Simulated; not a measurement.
# C₄H₁₁GaSi: single points with varied inputs

Aim: run C₄H₁₁GaSi under a spread of inputs, and see what each costs and gives.

Computed with an electronic-structure code, Gaussian basis. Level: the settings change from run to run.

## 1. The molecule

An earlier PBE0-D4 in a triple-zeta def2 set relaxation fixed the geometry.

17 atoms, charge 0, spin multiplicity 1.

Atoms are counted from 1 here; the program's logs count them from 0.

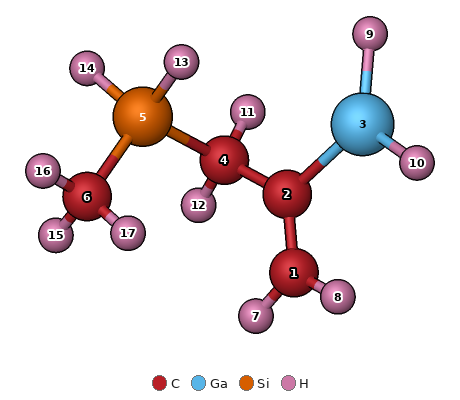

The geometry (carbon red, gallium blue, silicon orange, hydrogen pink); atoms are numbered from 1 in the order of the file.

## 2. wPBEh/cc-pVDZ

File in.yaml:

```yaml
crystal:
  periodic: [false, false, false]
  atoms:
    - {symbol: C, position_ang: [-1.471295, -0.678193, 1.307065]}
    - {symbol: C, position_ang: [-0.186595, -0.785587, 0.950908]}
    - {symbol: Ga, position_ang: [1.155920, -0.364077, 2.320465]}
    - {symbol: C, position_ang: [0.229861, -1.173469, -0.431229]}
    - {symbol: Si, position_ang: [0.784679, 0.375345, -1.355343]}
    - {symbol: C, position_ang: [-0.655281, 1.518533, -1.682307]}
    - {symbol: H, position_ang: [-2.284249, -0.922834, 0.622337]}
    - {symbol: H, position_ang: [-1.766075, -0.347270, 2.298276]}
    - {symbol: H, position_ang: [2.671792, -0.708135, 2.091376]}
    - {symbol: H, position_ang: [0.650501, 0.271850, 3.664921]}
    - {symbol: H, position_ang: [1.075398, -1.869081, -0.419168]}
    - {symbol: H, position_ang: [-0.585479, -1.650277, -0.989518]}
    - {symbol: H, position_ang: [1.792825, 1.067187, -0.494660]}
    - {symbol: H, position_ang: [1.453618, 0.003113, -2.634434]}
    - {symbol: H, position_ang: [-1.379324, 1.047810, -2.351940]}
    - {symbol: H, position_ang: [-0.319766, 2.448116, -2.147282]}
    - {symbol: H, position_ang: [-1.166532, 1.766968, -0.749446]}
basis:
  gaussian: {orbitals: cc-pVDZ}
hamiltonian: {xc: {name: wPBEh}}
output: {forces: true}
```

Command:

```console
dft run in.yaml --threads 2 --pin off --events-out ev --progress --plain --max-ram 22528MiB --backend cpu
```

The log of the run, shortened:

```text
Functional definition: wPBEh
  name "wPBEh"
  cite "Heyd, Scuseria & Ernzerhof, J. Chem. Phys. 118, 8207 (2003) doi:10.1063/1.1564060"
  cite "Krukau, Vydrov, Izmaylov & Scuseria, J. Chem. Phys. 125, 224106 (2006) doi:10.1063/1.2404663"
  cite "Heyd & Scuseria, J. Chem. Phys. 120, 7274 (2004) doi:10.1063/1.1668634"
  cite "Ernzerhof & Perdew, J. Chem. Phys. 109, 3313 (1998) doi:10.1063/1.476928"
  cite "Perdew, Burke & Ernzerhof, Phys. Rev. Lett. 77, 3865 (1996) doi:10.1103/PhysRevLett.77.3865"
  parent pbe
[...]
1504 factors; integrals over basis functions are off by at most 1.0e-3 eV
134 factors; integrals over basis functions are off by at most 2.7e-7 eV
[...]
mean field -64566.50251241 eV, -2372.7752025839 hartree, gradient 7.6e-5 eV, S^2 0.000000; 0 other end points of the search recorded, 0 dependent functions left out
[...]
reference -64566.50256360 eV, -2372.7752044650 hartree; 40, 40 occupied and 116, 116 virtual orbitals, 1504 factors
Total energy: -64566.50256360 eV, -2372.7752044650 hartree
Atom 0 at    -1.471295    -0.678193     1.307065 Å, force    -0.255349     0.026197     0.088517 eV/Å
Atom 1 at    -0.186595    -0.785587     0.950908 Å, force     0.417110    -0.040271    -0.028209 eV/Å
Atom 2 at     1.155920    -0.364077     2.320465 Å, force     0.037074     0.012423     0.043186 eV/Å
Atom 3 at     0.229861    -1.173469    -0.431229 Å, force    -0.034877    -0.001589     0.131313 eV/Å
Atom 4 at     0.784679     0.375345    -1.355343 Å, force     0.070304     0.017792    -0.064832 eV/Å
Atom 5 at    -0.655281     1.518533    -1.682307 Å, force    -0.005766     0.017752    -0.013992 eV/Å
Atom 6 at    -2.284249    -0.922834     0.622337 Å, force    -0.224704    -0.073023    -0.191292 eV/Å
Atom 7 at    -1.766075    -0.347270     2.298276 Å, force    -0.085489     0.092103     0.284083 eV/Å
Atom 8 at     2.671792    -0.708135     2.091376 Å, force     0.039912    -0.008248     0.000982 eV/Å
Atom 9 at     0.650501     0.271850     3.664921 Å, force    -0.008964     0.012100     0.037361 eV/Å
Atom 10 at     1.075398    -1.869081    -0.419168 Å, force     0.212967    -0.172615    -0.004399 eV/Å
Atom 11 at    -0.585479    -1.650277    -0.989518 Å, force    -0.196449    -0.117748    -0.148681 eV/Å
Atom 12 at     1.792825     1.067187    -0.494660 Å, force     0.157376     0.106868     0.128152 eV/Å
Atom 13 at     1.453618     0.003113    -2.634434 Å, force     0.107259    -0.058491    -0.206326 eV/Å
Atom 14 at    -1.379324     1.047810    -2.351940 Å, force    -0.192844    -0.130475    -0.185584 eV/Å
Atom 15 at    -0.319766     2.448116    -2.147282 Å, force     0.096608     0.252303    -0.127994 eV/Å
Atom 16 at    -1.166532     1.766968    -0.749446 Å, force    -0.134170     0.064921     0.257716 eV/Å
Dipole moment:    -0.222311    -0.028451    -0.159215 e Å
```

Run time: 7 s. Hardware: 2 threads of AMD EPYC 7R13, shared host.

Largest force 0.420 eV/Å, dipole 1.32 D.

## 3. PBE-QIDH/x2c-TZVPPall

Options: multiplicity 3, atoms shaken by 0.03 Å, high accuracy.

File in.yaml:

```yaml
crystal:
  periodic: [false, false, false]
  atoms:
    - {symbol: C, position_ang: [-1.472804, -0.687172, 1.283781]}
    - {symbol: C, position_ang: [-0.185842, -0.776545, 0.977048]}
    - {symbol: Ga, position_ang: [1.176766, -0.305012, 2.315526]}
    - {symbol: C, position_ang: [0.187204, -1.187424, -0.461880]}
    - {symbol: Si, position_ang: [0.799346, 0.361942, -1.360502]}
    - {symbol: C, position_ang: [-0.598374, 1.529995, -1.732055]}
    - {symbol: H, position_ang: [-2.309929, -0.930205, 0.629191]}
    - {symbol: H, position_ang: [-1.804827, -0.366348, 2.356153]}
    - {symbol: H, position_ang: [2.676825, -0.702336, 2.048320]}
    - {symbol: H, position_ang: [0.678417, 0.256611, 3.634449]}
    - {symbol: H, position_ang: [1.099977, -1.864528, -0.379125]}
    - {symbol: H, position_ang: [-0.560124, -1.649871, -0.987613]}
    - {symbol: H, position_ang: [1.815145, 1.078661, -0.518773]}
    - {symbol: H, position_ang: [1.489407, 0.011019, -2.664569]}
    - {symbol: H, position_ang: [-1.354669, 1.065331, -2.364371]}
    - {symbol: H, position_ang: [-0.366233, 2.431595, -2.146693]}
    - {symbol: H, position_ang: [-1.146162, 1.739510, -0.700675]}
basis:
  gaussian: {orbitals: x2c-TZVPPall}
magnetization: {spin_polarized: true, initial_magnetization: 2}
hamiltonian: {xc: {name: PBE-QIDH}}
accuracy: high
output: {forces: true}
```

Command:

```console
dft run in.yaml --threads 2 --pin off --events-out ev --progress --plain --max-ram 22528MiB --backend cuda --devices 0, --max-vram 18GiB
```

The log of the run, shortened:

```text
Functional definition: PBE-QIDH
  name "PBE-QIDH"
  cite "Brémond, Sancho-García, Pérez-Jiménez & Adamo, J. Chem. Phys. 141, 031101 (2014) doi:10.1063/1.4890314"
  cite "Perdew, Burke & Ernzerhof, Phys. Rev. Lett. 77, 3865 (1996) doi:10.1103/PhysRevLett.77.3865"
[...]
6573 factors; integrals over basis functions are off by at most 5.7e-8 eV
[...]
mean field -65076.20406830 eV, -2391.5063892748 hartree, gradient 9.9e-8 eV, S^2 2.013755; 2 other end points of the search recorded, 0 dependent functions left out
18 core orbitals not correlated: weight in the atoms' cores, before any rotation towards them, 1.000 or more for the frozen orbitals, at most 0.000 for the correlated occupied ones
reference -65076.20406991 eV, -2391.5063893336 hartree; 23, 21 occupied and 327, 329 virtual orbitals, 6573 factors
second order -31.32266774 eV of doubles, -0.00000000 eV of singles
[...]
Atom 7 at    -1.804827    -0.366348     2.356153 Å, force     0.640414    -0.717925    -2.226288 eV/Å
Atom 8 at     2.676825    -0.702336     2.048320 Å, force    -0.413905     0.169644    -0.018865 eV/Å
Atom 9 at     0.678417     0.256611     3.634449 Å, force    -0.212636     0.175177     0.340210 eV/Å
Atom 10 at     1.099977    -1.864528    -0.379125 Å, force    -1.082438     0.889696    -0.376378 eV/Å
Atom 11 at    -0.560124    -1.649871    -0.987613 Å, force    -2.003613    -1.203758    -1.226535 eV/Å
Atom 12 at     1.815145     1.078661    -0.518773 Å, force    -0.263550    -0.352965    -0.178080 eV/Å
Atom 13 at     1.489407     0.011019    -2.664569 Å, force    -0.285384    -0.107520     0.500246 eV/Å
Atom 14 at    -1.354669     1.065331    -2.364371 Å, force     0.071490    -0.084284     0.034714 eV/Å
Atom 15 at    -0.366233     2.431595    -2.146693 Å, force     0.936839     2.400373    -1.035671 eV/Å
Atom 16 at    -1.146162     1.739510    -0.700675 Å, force     1.114578    -0.336318    -2.124541 eV/Å
Dipole moment:    -0.482273    -0.076849    -0.391682 e Å
```

Wall time 36 s (1 × H100 (card shared with other runs) with 2 threads of AMD EPYC 7R13, shared host); peak host memory 6.2 GiB.

Largest force 9.935 eV/Å, dipole 3.01 D, ⟨S²⟩ 2.014.

## 4. SVWN5/pcseg-2

File in.yaml:

```yaml
crystal:
  periodic: [false, false, false]
  atoms:
    - {symbol: C, position_ang: [-1.471295, -0.678193, 1.307065]}
    - {symbol: C, position_ang: [-0.186595, -0.785587, 0.950908]}
    - {symbol: Ga, position_ang: [1.155920, -0.364077, 2.320465]}
    - {symbol: C, position_ang: [0.229861, -1.173469, -0.431229]}
    - {symbol: Si, position_ang: [0.784679, 0.375345, -1.355343]}
    - {symbol: C, position_ang: [-0.655281, 1.518533, -1.682307]}
    - {symbol: H, position_ang: [-2.284249, -0.922834, 0.622337]}
    - {symbol: H, position_ang: [-1.766075, -0.347270, 2.298276]}
    - {symbol: H, position_ang: [2.671792, -0.708135, 2.091376]}
    - {symbol: H, position_ang: [0.650501, 0.271850, 3.664921]}
    - {symbol: H, position_ang: [1.075398, -1.869081, -0.419168]}
    - {symbol: H, position_ang: [-0.585479, -1.650277, -0.989518]}
    - {symbol: H, position_ang: [1.792825, 1.067187, -0.494660]}
    - {symbol: H, position_ang: [1.453618, 0.003113, -2.634434]}
    - {symbol: H, position_ang: [-1.379324, 1.047810, -2.351940]}
    - {symbol: H, position_ang: [-0.319766, 2.448116, -2.147282]}
    - {symbol: H, position_ang: [-1.166532, 1.766968, -0.749446]}
basis:
  gaussian: {orbitals: pcseg-2}
hamiltonian: {xc: {name: SVWN5}}
output: {forces: true}
```

Same command.

The log of the run:

```text
Functional definition: SVWN5
  name "SVWN5"
  cite "Dirac, Proc. Camb. Phil. Soc. 26, 376 (1930) doi:10.1017/S0305004100016108"
  cite "Slater, Phys. Rev. 81, 385 (1951) doi:10.1103/PhysRev.81.385"
  cite "Vosko, Wilk & Nusair, Can. J. Phys. 58, 1200 (1980) doi:10.1139/p80-159"
  exchange = slater_x
  correlation = vwn5_c
1848 factors; their error is unknown
mean field evaluation 1: about -64405.0107 eV, gradient 1.1e2 eV
mean field evaluation 2: about -64297.8078 eV, gradient 2.0e2 eV
mean field evaluation 4: about -64430.2085 eV, gradient 2.1e1 eV
mean field evaluation 8: about -64431.2713 eV, gradient 3.1e-1 eV
mean field evaluation 16: about -64431.1883 eV, gradient 7.3e-4 eV
mean field -64431.18833772 eV, -2367.8024983831 hartree, gradient 3.0e-5 eV, S^2 0.000000; 0 other end points of the search recorded, 0 dependent functions left out
the calculation of the forces begins
reference -64431.18840277 eV, -2367.8025007736 hartree; 40, 40 occupied and 311, 311 virtual orbitals, 1848 factors
Total energy: -64431.18840277 eV, -2367.8025007736 hartree
Atom 0 at    -1.471295    -0.678193     1.307065 Å, force     0.242441     0.019613    -0.014325 eV/Å
Atom 1 at    -0.186595    -0.785587     0.950908 Å, force     0.342622    -0.000221    -0.225887 eV/Å
Atom 2 at     1.155920    -0.364077     2.320465 Å, force    -0.135119    -0.029554    -0.190289 eV/Å
Atom 3 at     0.229861    -1.173469    -0.431229 Å, force    -0.020019     0.475969     0.433459 eV/Å
Atom 4 at     0.784679     0.375345    -1.355343 Å, force    -0.364333    -0.017338     0.107133 eV/Å
Atom 5 at    -0.655281     1.518533    -1.682307 Å, force     0.368058    -0.315571     0.073810 eV/Å
Atom 6 at    -2.284249    -0.922834     0.622337 Å, force    -0.224229    -0.094268    -0.238524 eV/Å
Atom 7 at    -1.766075    -0.347270     2.298276 Å, force    -0.065874     0.113767     0.320782 eV/Å
Atom 8 at     2.671792    -0.708135     2.091376 Å, force    -0.098519     0.017001    -0.003327 eV/Å
Atom 9 at     0.650501     0.271850     3.664921 Å, force     0.002492    -0.051755    -0.100761 eV/Å
Atom 10 at     1.075398    -1.869081    -0.419168 Å, force     0.253383    -0.159488    -0.005009 eV/Å
Atom 11 at    -0.585479    -1.650277    -0.989518 Å, force    -0.249769    -0.108759    -0.149458 eV/Å
Atom 12 at     1.792825     1.067187    -0.494660 Å, force     0.098003     0.047058     0.122930 eV/Å
Atom 13 at     1.453618     0.003113    -2.634434 Å, force     0.062479    -0.046039    -0.122666 eV/Å
Atom 14 at    -1.379324     1.047810    -2.351940 Å, force    -0.174776    -0.128647    -0.168005 eV/Å
Atom 15 at    -0.319766     2.448116    -2.147282 Å, force     0.095710     0.228606    -0.111389 eV/Å
Atom 16 at    -1.166532     1.766968    -0.749446 Å, force    -0.132551     0.049623     0.271527 eV/Å
Dipole moment:    -0.212351    -0.029224    -0.184507 e Å
```

Run time: 2.7 s. Hardware: 1 × H100 (card shared with other runs) with 2 threads of AMD EPYC 7R13, shared host.

Largest force 0.644 eV/Å, dipole 1.36 D.

## 5. CCSD(T)/def2-mTZVP

Set apart from the defaults: density fitting with def2-universal-jkfit, a grid of angular degree 11.

Changes to in.yaml since step 4:

```diff
@@ -21,4 +21,4 @@
 basis:
-  gaussian: {orbitals: pcseg-2}
-hamiltonian: {xc: {name: SVWN5}}
-output: {forces: true}
+  gaussian: {orbitals: def2-mTZVP, fitting: {mean_field: def2-universal-jkfit}, final_grid: {core_spheres: 5, valence_spheres: 4, degree: 11}}
+hamiltonian: {xc: {name: HF}}
+correlation: {method: ccsd_t}
```

Launched as before.

The log of the run, shortened:

```text
Functional definition: HF
  name "HF"
  cite "Fock, Z. Phys. 61, 126 (1930) doi:10.1007/BF01340294"
  parent pbe
[...]
892 factors; integrals over basis functions are off by at most 6.4e-1 eV
[...]
mean field -64492.61019281 eV, -2370.0597099246 hartree, gradient 1.8e-6 eV, S^2 0.000000; 0 other end points of the search recorded, 0 dependent functions left out
18 core orbitals not correlated: weight in the atoms' cores, before any rotation towards them, 1.000 or more for the frozen orbitals, at most 0.000 for the correlated occupied ones
reference -64492.61019281 eV, -2370.0597099246 hartree; 22, 22 occupied and 127, 127 virtual orbitals, 892 factors
second order -22.00054763 eV of doubles, -0.00000000 eV of singles
cycle   1  -22.64872718 eV  change   -6.5e-1 eV  update   1.3e-1
[...]
cycle   9  -23.68398415 eV  change   -1.0e-5 eV  update   2.3e-5
perturbative correction -0.94816076 eV, -0.0348442653 hartree
Total energy: -64517.24233773 eV, -2370.9649245541 hartree
```

Run time: 2.7 s. Hardware: 1 × H100 (card shared with other runs) with 2 threads of AMD EPYC 7R13, shared host.

T1 0.013.

## 6. B97M-V/def2-mTZVPP

Options: multiplicity 3, a point charge of 1.00 e beside it.

Changes to in.yaml since step 5:

```diff
@@ -21,4 +21,5 @@
 basis:
-  gaussian: {orbitals: def2-mTZVP, fitting: {mean_field: def2-universal-jkfit}, final_grid: {core_spheres: 5, valence_spheres: 4, degree: 11}}
-hamiltonian: {xc: {name: HF}}
-correlation: {method: ccsd_t}
+  gaussian: {orbitals: def2-mTZVPP, point_charges: [{charge: 1.00, position_ang: [7.508, -0.861, -0.597]}]}
+magnetization: {spin_polarized: true, initial_magnetization: 2}
+hamiltonian: {xc: {name: B97M-V}}
+output: {forces: true}
```

Command:

```console
dft run in.yaml --threads 2 --pin off --events-out ev --progress --plain --max-ram 22528MiB --backend cpu
```

The log of the run, shortened:

```text
Functional definition: B97M-V
  name "B97M-V"
  cite "Mardirossian & Head-Gordon, J. Chem. Phys. 142, 074111 (2015) doi:10.1063/1.4907719"
  cite "Becke, J. Chem. Phys. 107, 8554 (1997) doi:10.1063/1.475007"
  cite "Vydrov & Van Voorhis, J. Chem. Phys. 133, 244103 (2010) doi:10.1063/1.3521275"
  # Of w^i u^j: cxij and so on, Table III.
[...]
  gx(w, u) = cx00 + cx01*u + cx02*u^2 + (cx10 + cx11*u)*w
  gss(w, u) = css00 + css02*u^2 + css10*w + (css32*w^3 + css42*w^4)*u^2
  gos(w, u) = cos00 + cos01*u + cos03*u^3 + cos10*w + cos32*w^3*u^2
[...]
      + integral(e_c_pw_mod_opposite_spin*gos(b97_w_opposite, b97_u_opposite)) + vv10(b, c)
1993 factors; their error is unknown
[...]
mean field -64568.56691168 eV, -2372.8510678578 hartree, gradient 2.9e-5 eV, S^2 2.006911; 4 other end points of the search recorded, 0 dependent functions left out
[...]
Atom 7 at    -1.766075    -0.347270     2.298276 Å, force    -0.008254    -0.075848    -0.241828 eV/Å
Atom 8 at     2.671792    -0.708135     2.091376 Å, force     0.105542    -0.007477    -0.161905 eV/Å
Atom 9 at     0.650501     0.271850     3.664921 Å, force    -0.054076    -0.029063    -0.078376 eV/Å
Atom 10 at     1.075398    -1.869081    -0.419168 Å, force     0.036722     0.244290     0.010381 eV/Å
Atom 11 at    -0.585479    -1.650277    -0.989518 Å, force     0.021542     0.103011    -0.058072 eV/Å
Atom 12 at     1.792825     1.067187    -0.494660 Å, force    -0.016104    -0.143475    -0.148832 eV/Å
Atom 13 at     1.453618     0.003113    -2.634434 Å, force     0.011172    -0.137345    -0.012694 eV/Å
Atom 14 at    -1.379324     1.047810    -2.351940 Å, force     0.080006     0.103854     0.100874 eV/Å
Atom 15 at    -0.319766     2.448116    -2.147282 Å, force    -0.064741    -0.131924     0.076563 eV/Å
Atom 16 at    -1.166532     1.766968    -0.749446 Å, force     0.044011     0.002837    -0.119452 eV/Å
Dipole moment:    -0.819167    -0.040772    -0.562142 e Å
```

Run time: 40 s. Hardware: 2 threads of AMD EPYC 7R13, shared host.

Largest force 7.468 eV/Å, dipole 4.78 D, ⟨S²⟩ 2.007.

## 7. PBE0-DH/def2-SVPD

This run has atoms shaken by 0.15 Å, a point charge of 2.00 e beside it.

File in.yaml:

```yaml
crystal:
  periodic: [false, false, false]
  atoms:
    - {symbol: C, position_ang: [-1.359337, -0.559446, 1.354955]}
    - {symbol: C, position_ang: [-0.088289, -0.714058, 1.109802]}
    - {symbol: Ga, position_ang: [1.119202, -0.166915, 2.316528]}
    - {symbol: C, position_ang: [0.183893, -1.378626, -0.599696]}
    - {symbol: Si, position_ang: [0.752077, 0.483202, -1.086239]}
    - {symbol: C, position_ang: [-0.409678, 1.620799, -1.628633]}
    - {symbol: H, position_ang: [-2.190981, -0.703123, 0.526139]}
    - {symbol: H, position_ang: [-1.519752, -0.110306, 2.135604]}
    - {symbol: H, position_ang: [3.127582, -0.871569, 2.160539]}
    - {symbol: H, position_ang: [1.104096, 0.473655, 3.783206]}
    - {symbol: H, position_ang: [1.173783, -1.980615, -0.472902]}
    - {symbol: H, position_ang: [-0.470203, -1.749022, -1.086622]}
    - {symbol: H, position_ang: [1.598533, 0.953909, -0.390208]}
    - {symbol: H, position_ang: [1.362088, -0.106825, -2.711954]}
    - {symbol: H, position_ang: [-1.639093, 1.001484, -2.431770]}
    - {symbol: H, position_ang: [-0.432865, 2.481502, -2.239898]}
    - {symbol: H, position_ang: [-1.144639, 1.788598, -0.691745]}
basis:
  gaussian: {orbitals: def2-SVPD, point_charges: [{charge: 2.00, position_ang: [6.626, -0.350, -0.859]}]}
hamiltonian: {xc: {name: PBE0-DH}}
output: {forces: true}
```

The command is unchanged.

The log of the run, shortened:

```text
Functional definition: PBE0-DH
  name "PBE0-DH"
  cite "Brémond & Adamo, J. Chem. Phys. 135, 024106 (2011) doi:10.1063/1.3604569"
  cite "Perdew, Burke & Ernzerhof, Phys. Rev. Lett. 77, 3865 (1996) doi:10.1103/PhysRevLett.77.3865"
[...]
2271 factors; integrals over basis functions are off by at most 1.4e-3 eV
[...]
mean field -64537.57537313 eV, -2371.7121498227 hartree, gradient 5.9e-6 eV, S^2 0.000000; 0 other end points of the search recorded, 0 dependent functions left out
18 core orbitals not correlated: weight in the atoms' cores, before any rotation towards them, 1.000 or more for the frozen orbitals, at most 0.000 for the correlated occupied ones
reference -64537.57541196 eV, -2371.7121512497 hartree; 22, 22 occupied and 190, 190 virtual orbitals, 2271 factors
second order -32.02125038 eV of doubles, -0.00000000 eV of singles
[...]
Atom 7 at    -1.519752    -0.110306     2.135604 Å, force    -3.214364     4.949228     9.079734 eV/Å
Atom 8 at     3.127582    -0.871569     2.160539 Å, force    -1.883542     0.904163    -0.341542 eV/Å
Atom 9 at     1.104096     0.473655     3.783206 Å, force    -0.194454    -0.099904    -0.872515 eV/Å
Atom 10 at     1.173783    -1.980615    -0.472902 Å, force    -1.926493     0.878270    -0.555736 eV/Å
Atom 11 at    -0.470203    -1.749022    -1.086622 Å, force    -9.651269    -5.238214    -6.131464 eV/Å
Atom 12 at     1.598533     0.953909    -0.390208 Å, force     7.653342     3.922805     6.386793 eV/Å
Atom 13 at     1.362088    -0.106825    -2.711954 Å, force     0.092746     1.181824     2.277071 eV/Å
Atom 14 at    -1.639093     1.001484    -2.431770 Å, force     3.842393     1.167518     2.208758 eV/Å
Atom 15 at    -0.432865     2.481502    -2.239898 Å, force     0.809244     1.284985    -0.460288 eV/Å
Atom 16 at    -1.144639     1.788598    -0.691745 Å, force     1.578140     0.293015    -1.790496 eV/Å
Dipole moment:    -1.716316     0.417310     0.291396 e Å
```

Run time: 38 s. Hardware: 2 threads of AMD EPYC 7R13, shared host; peak memory 0.99 GiB.

Largest force 18.962 eV/Å, dipole 8.60 D.

(Continued in part 2 of 2.)
